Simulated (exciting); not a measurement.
Two BSE runs for the Si K edge of SiO2, space group P3_221. Run A: exciting, all-electron LAPW+lo, PBEsol, exchange and screened direct term (singlet BSE), 3×3×3 shifted k points, 38 conduction bands, |G+q| up to 3 bohr⁻¹, full RPA screening with nempty = 70, Lorentzian half width 0.45 eV. Run B has a fault in its input.

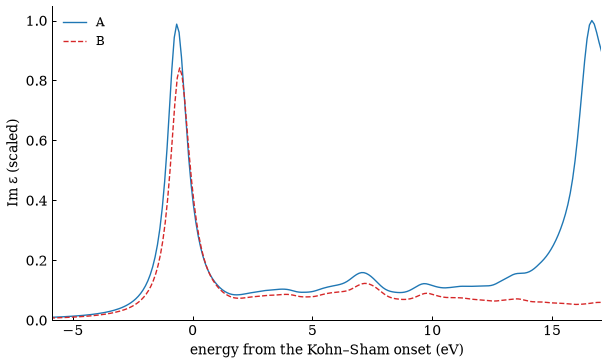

Energy from the Kohn–Sham onset, core level to the lowest empty state found on the meshes used; one zero for both, scaled to A's maximum.

Question: What most likely went wrong in run B?

The basis cutoff rgkmax is far too low (basis cutoff rgkmax from 6.5 to 4.5). The spectrum differs from run A by 68 % r.m.s. The highest maximum lies at -0.5 eV (0.84), against 16.7 eV (1.00). The first bright state moves from -0.74 to -0.66 eV. The lowest bare transition of this run lies at 0.39 eV, against 0.45. A small basis shifts bands and core levels against each other. Other settings could leave a like mark; this is the change that was made.

Wall times in the study that this comes from, which may hold more runs than are used here (exciting, PBEsol, LAPW, SiO2, 9 atoms, k-mesh 3×3×3), all on 4 MPI ranks of Arm Neoverse V1, shared host:

| run | empty bands | runs | wall time |
| --- | --- | --- | --- |
| SCF | – | 2 | 7.4 to 7.9 min each |
| core-level BSE | 38 | 1 | 20 min |
| SCF (altered settings) | – | 1 | 68 s |
| core-level BSE (altered settings) | 38 | 1 | 16 min |

Each time is that of one step. Some steps read the files of earlier runs, which need not all be listed here.

[Hosts, paths, dates, database ids (printed as entryN), source tags and the programs' standing remarks are cut or masked in the printed files.]
